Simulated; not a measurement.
Geometry relaxation, with input and output: AsH3

AsH3, computed with RKS PBE0-D4/def2-TZVP.

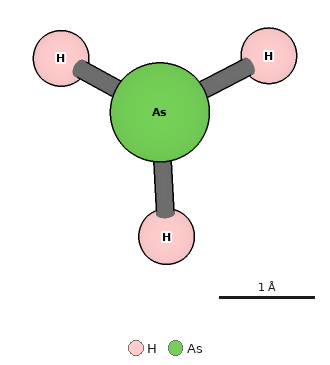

Fig. 1: The structure as given in the input (ball-and-stick view, seen at a tilt).

Input file:
```yaml
crystal:
  periodic: [false, false, false]
  atoms:
    - {symbol: H, position_ang: [0.337009, -0.656475, -1.780501]}
    - {symbol: As, position_ang: [1.528579, -1.490621, -1.325696]}
    - {symbol: H, position_ang: [1.014142, -2.714906, -2.068775]}
    - {symbol: H, position_ang: [2.357333, -1.042502, -2.520783]}
basis:
  gaussian: {orbitals: def2-TZVP}
hamiltonian: {xc: pbe0, dispersion: d4}
relax: {f_tol: 0.005, max_steps: 200}
```

Hardware: 8 threads of Intel Xeon @ 2.50GHz, 180 GiB of memory available, shared host.

Command:
```bash
dft run in.yaml --threads 8 --pin off --events-out ev --progress --plain --max-ram 19148MiB
```

The program's output:
```
Functional definition: PBE0
  name "PBE0"
  cite "Adamo & Barone, J. Chem. Phys. 110, 6158 (1999) doi:10.1063/1.478522"
  cite "Perdew, Burke & Ernzerhof, Phys. Rev. Lett. 77, 3865 (1996) doi:10.1103/PhysRevLett.77.3865"
  parent pbe
  parameter a = 0.25
  parameter kappa = 0.804
  parameter beta = 0.06672455060314922
  exchange = (1 - a)*pbe_x(kappa = kappa, mu = beta*pi^2/3) + a*exact_x
  correlation = pbe_c(beta = beta)
555 factors; their error is unknown
mean field evaluation 1: about -60881.8992 eV, gradient 1.1e1 eV
mean field evaluation 2: about -60882.0527 eV, gradient 6.0e0 eV
mean field evaluation 4: about -60882.0954 eV, gradient 3.2e-1 eV
mean field evaluation 8: about -60882.3438 eV, gradient 1.3e-2 eV
mean field -60882.34383010 eV, -2237.3848682213 hartree, gradient 7.1e-6 eV, S^2 0.000000; 0 other end points of the search recorded, 0 dependent functions left out
the calculation of the forces begins
reference -60882.34385157 eV, -2237.3848690103 hartree; 18, 18 occupied and 48, 48 virtual orbitals, 555 factors
relax step   1: F+E_penalty+E_count = -60882.37091332 eV  Δ(F+E_penalty+E_count) = +0.000e0 eV  max|allowed force component| = 4.682e-2 eV/Å  Δτ_max = 0.0000 Å  (22 SCF iters, accepted)
these checks for a lower state are left out or cut short: starts, cluster_reference, orbital_swaps, neighbouring_geometries, increment
555 factors; their error is unknown
mean field evaluation 16: about -60882.0956 eV, gradient 2.8e-4 eV
mean field -60882.34391861 eV, -2237.3848714740 hartree, gradient 7.8e-6 eV, S^2 0.000000; 0 other end points of the search recorded, 0 dependent functions left out
the calculation of the forces begins
reference -60882.34394006 eV, -2237.3848722622 hartree; 18, 18 occupied and 48, 48 virtual orbitals, 555 factors
relax step   2: F+E_penalty+E_count = -60882.37099876 eV  Δ(F+E_penalty+E_count) = -8.544e-5 eV  max|allowed force component| = 1.047e-2 eV/Å  Δτ_max = 0.0054 Å  (27 SCF iters, accepted)
these checks for a lower state are left out or cut short: starts, cluster_reference, orbital_swaps, neighbouring_geometries, increment
555 factors; their error is unknown
mean field -60882.34396666 eV, -2237.3848732397 hartree, gradient 7.7e-6 eV, S^2 0.000000; 0 other end points of the search recorded, 0 dependent functions left out
the calculation of the forces begins
reference -60882.34398811 eV, -2237.3848740279 hartree; 18, 18 occupied and 48, 48 virtual orbitals, 555 factors
relax step   3: F+E_penalty+E_count = -60882.37104834 eV  Δ(F+E_penalty+E_count) = -4.958e-5 eV  max|allowed force component| = 6.754e-3 eV/Å  Δτ_max = 0.0032 Å  (28 SCF iters, accepted)
these checks for a lower state are left out or cut short: starts, cluster_reference, orbital_swaps, neighbouring_geometries, increment
555 factors; their error is unknown
mean field evaluation 32: about -60882.3440 eV, gradient 6.3e-5 eV
mean field -60882.34397026 eV, -2237.3848733721 hartree, gradient 7.7e-6 eV, S^2 0.000000; 0 other end points of the search recorded, 0 dependent functions left out
the calculation of the forces begins
reference -60882.34399171 eV, -2237.3848741605 hartree; 18, 18 occupied and 48, 48 virtual orbitals, 555 factors
relax step   4: F+E_penalty+E_count = -60882.37105154 eV  Δ(F+E_penalty+E_count) = -3.202e-6 eV  max|allowed force component| = 4.737e-4 eV/Å  Δτ_max = 0.0004 Å  (27 SCF iters, accepted)
```

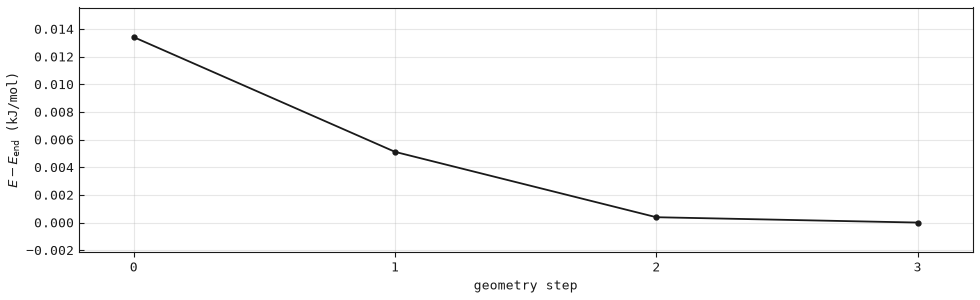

Fig. 2: Progress of the relaxation, step by step (the first geometry is step 0 here and step 1 in the log). The energy falls by 0.01 kJ/mol in 3 geometry steps. The largest force component goes from 0.047 to 0.00047 eV/Å. The atoms keep their places after the best rigid fit (all moves are under 0.005 Å).

```
555 factors; their error is unknown
mean field -60882.34397026 eV, -2237.3848733721 hartree, gradient 7.8e-6 eV, S^2 0.000000; 1 other end points of the search recorded, 0 dependent functions left out
the calculation of the forces begins
reference -60882.34399171 eV, -2237.3848741605 hartree; 18, 18 occupied and 48, 48 virtual orbitals, 555 factors
Total energy: -60882.37107299 eV, -2237.3858693793 hartree
Atom 0 at     0.336146    -0.655203    -1.778314 Å, force    -0.000036     0.000010    -0.000066 eV/Å
Atom 1 at     1.526237    -1.488955    -1.326620 Å, force     0.000036     0.000106     0.000474 eV/Å
Atom 2 at     1.016712    -2.715166    -2.069744 Å, force    -0.000113    -0.000200    -0.000168 eV/Å
Atom 3 at     2.357969    -1.045181    -2.521078 Å, force     0.000113     0.000083    -0.000239 eV/Å
Dipole moment:    -0.024278     0.001433    -0.066845 e Å
```

Trajectory as extended XYZ (Å, eV, eV/Å), 4 frames, from step=1 to step=4:
```
4
Properties=species:S:1:pos:R:3:forces:R:3 step=1 energy=-60882.37091
H     0.3370   -0.6565   -1.7805    0.0281  -0.0157   0.0258
As    1.5286   -1.4906   -1.3257   -0.0468   0.0330  -0.0215
H     1.0141   -2.7149   -2.0688    0.0136  -0.0034  -0.0040
H     2.3573   -1.0425   -2.5208    0.0051  -0.0138  -0.0003
4
Properties=species:S:1:pos:R:3:forces:R:3 step=2 energy=-60882.37100
H     0.3345   -0.6535   -1.7769    0.0101  -0.0098  -0.0066
As    1.5252   -1.4882   -1.3268    0.0040  -0.0034  -0.0008
H     1.0189   -2.7153   -2.0707   -0.0101   0.0027   0.0047
H     2.3585   -1.0475   -2.5214   -0.0040   0.0105   0.0027
4
Properties=species:S:1:pos:R:3:forces:R:3 step=3 energy=-60882.37105
H     0.3364   -0.6554   -1.7784   -0.0046   0.0035  -0.0009
As    1.5262   -1.4889   -1.3266    0.0026  -0.0003   0.0068
H     1.0168   -2.7148   -2.0698   -0.0020  -0.0054  -0.0019
H     2.3576   -1.0454   -2.5210    0.0040   0.0022  -0.0039
4
Properties=species:S:1:pos:R:3:forces:R:3 step=4 energy=-60882.37105
H     0.3361   -0.6552   -1.7783    0.0000   0.0000  -0.0001
As    1.5262   -1.4890   -1.3266    0.0000   0.0001   0.0005
H     1.0167   -2.7152   -2.0697   -0.0001  -0.0002  -0.0002
H     2.3580   -1.0452   -2.5211    0.0001   0.0001  -0.0002
```

Key numbers:

```csv
quantity,value
outcome,converged
total energy,−60882.3711 eV
mean-field energy,−60882.3440 eV
dispersion energy,−0.0271 eV
SCF solution under orbital rotations,stable
largest force (length of the vector) at the end,under 0.001 eV/Å
dipole moment,0.34 D
wall time,3.7 s (CPU time 13 s)
peak memory,0.55 GiB
```
